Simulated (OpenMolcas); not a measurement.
**Run report: Mn⁴⁺, multiconfigurational calculation**

- system: Mn⁴⁺, among 6 point charges of −2.2 e at 1.6 Å, tetragonal octahedron (D4h), axial distortion 1.01, whose field is part of the energies.
- method: state-averaged SS-CASPT2, IPEA shift 0.25, imaginary shift 0.1 hartree, closed shells 3s 3p correlated, active space 3 electrons in the shell 3d, basis ANO-RCC-VDZP, DKH2 scalar Hamiltonian, spin-orbit coupling by RASSI with atomic mean-field integrals (OpenMolcas)

### The input
```
&GATEWAY
Coord
1

Mn 0.0 0.0 0.0
Basis=ANO-RCC-VDZP
Group=XYZ
NoMove
AngMom=0.0 0.0 0.0
AMFI
XField
3 Angstrom 0
1.600000 0.000000 0.000000 -2.200000
0.000000 1.600000 0.000000 -2.200000
0.000000 0.000000 1.616000 -2.200000
&SEWARD
&RASSCF
FileOrb=start.orb
Symmetry=1
Spin=4
nActEl=3 0 0
Inactive=3 6
Ras2=5 0
CIRoot=10 10 1
SDav=10
CIMx=300
Iter=120 100
PrWF=0.3
OrbListing=Nothing
MaxOrb=0
>>> COPY $Project.JobIph JOB001
&RASSCF
FileOrb=start.orb
Symmetry=1
Spin=2
nActEl=3 0 0
Inactive=3 6
Ras2=5 0
CIRoot=40 40 1
SDav=40
CIMx=300
Iter=120 100
PrWF=0.3
OrbListing=Nothing
MaxOrb=0
>>> COPY $Project.JobIph JOB002
&RASSI
NrOfJobIphs=2 10 40
1 2 3 4 5 6 7 8 9 10
1 2 3 4 5 6 7 8 9 10 11 12 13 14 15 16 17 18 19 20 21 22 23 24 25 26 27
28 29 30 31 32 33 34 35 36 37 38 39 40
IphNames
JOB001
JOB002
EJob
SpinOrbit
DIPRint=1.0
SOCoupling=1000.0
Subsets=2
Property=9
'ANGMOM' 1 'ANGMOM' 2 'ANGMOM' 3 'MLTPL  1' 1 'MLTPL  1' 2 'MLTPL  1' 3
'AMFI' 1 'AMFI' 2 'AMFI' 3
SOProperty=3
'ANGMOM' 1 'ANGMOM' 2 'ANGMOM' 3
>>> COPY JOB001 $Project.JobIph
&CASPT2
Multistate=10 1 2 3 4 5 6 7 8 9 10
NoMult
Frozen=2 3
IPEA=0.25
Imaginary=0.1
MaxIter=60
WThr=0.0 0.3 0.05
PrWF=0.5
NoMix
>>> COPY JOB002 $Project.JobIph
&CASPT2
Multistate=40 1 2 3 4 5 6 7 8 9 10 11 12 13 14 15 16 17 18 19 20 21 22
23 24 25 26 27 28 29 30 31 32 33 34 35 36 37 38 39 40
NoMult
Frozen=2 3
IPEA=0.25
Imaginary=0.1
MaxIter=60
WThr=0.0 0.3 0.05
PrWF=0.5
NoMix
```

The file start.orb holds starting orbitals from an earlier step. A driver script formed the levels outside the program, from RASSI's spin-orbit matrix and the CASPT2 energies (for multi-state variants, the effective Hamiltonian), averaged over the components of each term or state. The log and the time are those of the CASPT2 step.

Run as:
```bash
OMP_NUM_THREADS=1 MOLCAS_MEM=1689 MOLCAS_PROJECT=a pymolcas a.inp > a.log  # once for each step of the input, in one work folder
```

### Output (extracts)
```
--- CASPT2 ---
Orbital specifications:
      -----------------------

      Symmetry species                           1   2
                                                ag  au
      Frozen orbitals                            2   3
      Inactive orbitals                          1   3
      Active orbitals                            5   0
      Secondary orbitals                         7  13
      Deleted orbitals                           0   0
      Number of basis functions                 15  19
Type of calculation                        SS-CASPT2
      Fock operator                              state-specific
      IPEA shift                                 0.25
      Real shift                                 0.00
      Imaginary shift                            0.10
      The input orbitals will be transformed to quasi-canonical
Reference energy:       -1171.0084364283
      E2 (Non-variational):      -0.2315150182
      Shift correction:          -0.0000585417
      E2 (Variational):          -0.2315735599
      Total energy:           -1171.2400099882
      Residual norm:              0.0000001725
      Reference weight:           0.96655
      Contributions to the CASPT2 correlation energy
      Active & Virtual Only:         -0.0130270413
      One Inactive Excited:          -0.1010320180
      Two Inactive Excited:          -0.1174559589
Reference energy:       -1170.9723630814
      E2 (Non-variational):      -0.2322450892
      Shift correction:          -0.0000588879
      E2 (Variational):          -0.2323039771
      Total energy:           -1171.2046670585
      Residual norm:              0.0000007937
      Reference weight:           0.96624
      Contributions to the CASPT2 correlation energy
      Active & Virtual Only:         -0.0125442138
      One Inactive Excited:          -0.1015819978
      Two Inactive Excited:          -0.1181188777
::    CASPT2 Root  1     Total energy:  -1171.24000999
::    CASPT2 Root  2     Total energy:  -1171.20466706
::    CASPT2 Root  3     Total energy:  -1171.20466706
::    CASPT2 Root  4     Total energy:  -1171.20117657
::    CASPT2 Root  5     Total energy:  -1171.17901488
::    CASPT2 Root  6     Total energy:  -1171.17815526
::    CASPT2 Root  7     Total energy:  -1171.17815526
::    CASPT2 Root  8     Total energy:  -1171.11759768
::    CASPT2 Root  9     Total energy:  -1171.11474553
::    CASPT2 Root 10     Total energy:  -1171.11474554
--- CASPT2 ---
Orbital specifications:
      -----------------------

      Symmetry species                           1   2
                                                ag  au
      Frozen orbitals                            2   3
      Inactive orbitals                          1   3
      Active orbitals                            5   0
      Secondary orbitals                         7  13
      Deleted orbitals                           0   0
      Number of basis functions                 15  19
Type of calculation                        SS-CASPT2
      Fock operator                              state-specific
      IPEA shift                                 0.25
      Real shift                                 0.00
      Imaginary shift                            0.10
      The input orbitals will be transformed to quasi-canonical
Reference energy:       -1170.9039719198
      E2 (Non-variational):      -0.2419452278
      Shift correction:          -0.0000701390
      E2 (Variational):          -0.2420153668
      Total energy:           -1171.1459872865
      Residual norm:              0.0000002383
      Reference weight:           0.96361
      Contributions to the CASPT2 correlation energy
      Active & Virtual Only:         -0.0159480946
      One Inactive Excited:          -0.1059550886
      Two Inactive Excited:          -0.1200420446
Reference energy:       -1170.9036626231
      E2 (Non-variational):      -0.2415249790
      Shift correction:          -0.0000699714
      E2 (Variational):          -0.2415949504
      Total energy:           -1171.1452575734
      Residual norm:              0.0000002233
      Reference weight:           0.96377
      Contributions to the CASPT2 correlation energy
      Active & Virtual Only:         -0.0158880908
      One Inactive Excited:          -0.1056052596
      Two Inactive Excited:          -0.1200316286
::    CASPT2 Root  1     Total energy:  -1171.14598729
::    CASPT2 Root  2     Total energy:  -1171.14525757
::    CASPT2 Root  3     Total energy:  -1171.14006674
::    CASPT2 Root  4     Total energy:  -1171.14006675
::    CASPT2 Root  5     Total energy:  -1171.13989077
::    CASPT2 Root  6     Total energy:  -1171.12358750
::    CASPT2 Root  7     Total energy:  -1171.12006896
::    CASPT2 Root  8     Total energy:  -1171.11974446
::    CASPT2 Root  9     Total energy:  -1171.11974446
::    CASPT2 Root 10     Total energy:  -1171.10078453
::    CASPT2 Root 11     Total energy:  -1171.10078453
::    CASPT2 Root 12     Total energy:  -1171.10073187
::    CASPT2 Root 13     Total energy:  -1171.09655199
::    CASPT2 Root 14     Total energy:  -1171.09655358
::    CASPT2 Root 15     Total energy:  -1171.09655356
::    CASPT2 Root 16     Total energy:  -1171.09089078
::    CASPT2 Root 17     Total energy:  -1171.08980766
::    CASPT2 Root 18     Total energy:  -1171.07575781
::    CASPT2 Root 19     Total energy:  -1171.07323289
::    CASPT2 Root 20     Total energy:  -1171.07323289
::    CASPT2 Root 21     Total energy:  -1171.05539801
::    CASPT2 Root 22     Total energy:  -1171.05539801
::    CASPT2 Root 23     Total energy:  -1171.05261725
::    CASPT2 Root 24     Total energy:  -1171.05541350
::    CASPT2 Root 25     Total energy:  -1171.05238218
::    CASPT2 Root 26     Total energy:  -1171.05238215
::    CASPT2 Root 27     Total energy:  -1171.02502809
::    CASPT2 Root 28     Total energy:  -1171.02320896
::    CASPT2 Root 29     Total energy:  -1171.01459164
::    CASPT2 Root 30     Total energy:  -1171.01177783
```

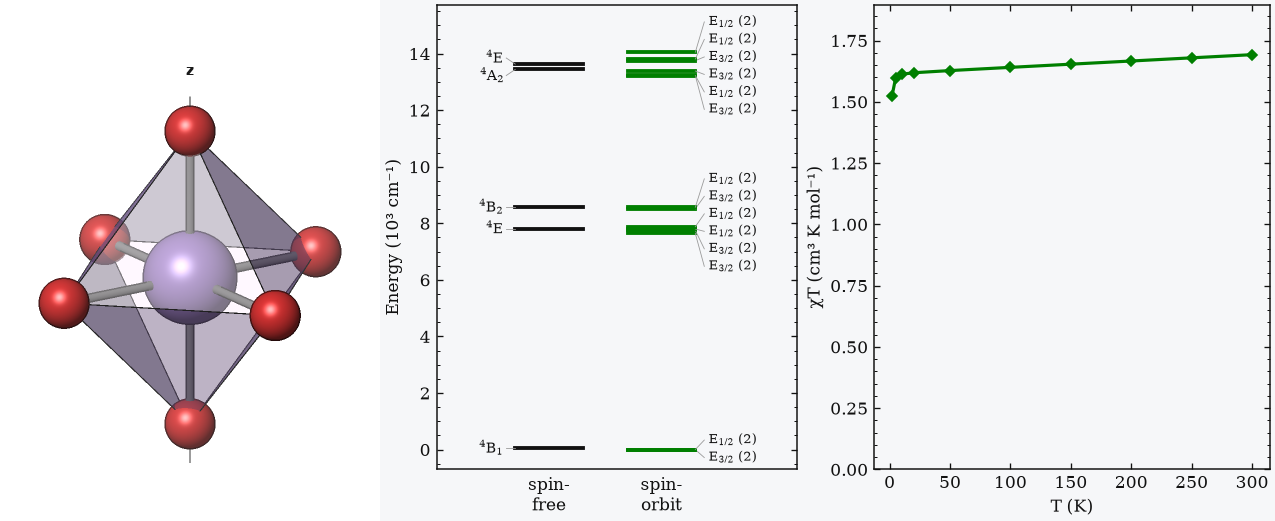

Fig. 1: Mn⁴⁺ (3d³) among 6 point charges of −2.2 e at 1.6 Å, arranged as: tetragonal octahedron (D4h), axial distortion 1.01, with its levels and susceptibility. Labels give the representation in O, Td, D4 or D3 as the site allows (double group for half-integer spin) where it could be assigned and, in brackets, the degeneracy; spin-free states, where drawn, share the zero of the spin-orbit levels. Powder susceptibility by Van Vleck's formula. The ground level is E₃/₂, a Kramers doublet, 100 % from states of spin multiplicity 4. Its principal g values are 1.86, 3.70 and 3.70, easy-plane. The next level lies at 1.9 cm⁻¹ (E₁/₂). The lowest spin-free state is ⁴B₁, from the free-ion F term; of the same spin there follow at 7,760 cm⁻¹ (⁴E), 8,520 cm⁻¹ (⁴B₂) and 13,400 cm⁻¹ (⁴A₂) above it. χT is 1.52 cm³ K mol⁻¹ at 2 K and 1.69 at 300 K, an effective moment of 3.68 μB.

### Results in brief

- outcome: converged
- energy of the lowest spin-free term: −1171.24001 hartree
- energy of the lowest spin-orbit level: −1171.24026 hartree
- CASPT2 correlation energy: −0.2316 hartree
- largest spread among components of a term: 0.0 cm⁻¹
- lowest reference weight: 0.957
- hardware: 1 thread of Arm Neoverse V2, 24 GiB of memory available, shared host
- wall time: 2.7 s

### Notes

Caveats: point charges lack covalency, field too small at true ligand charges.
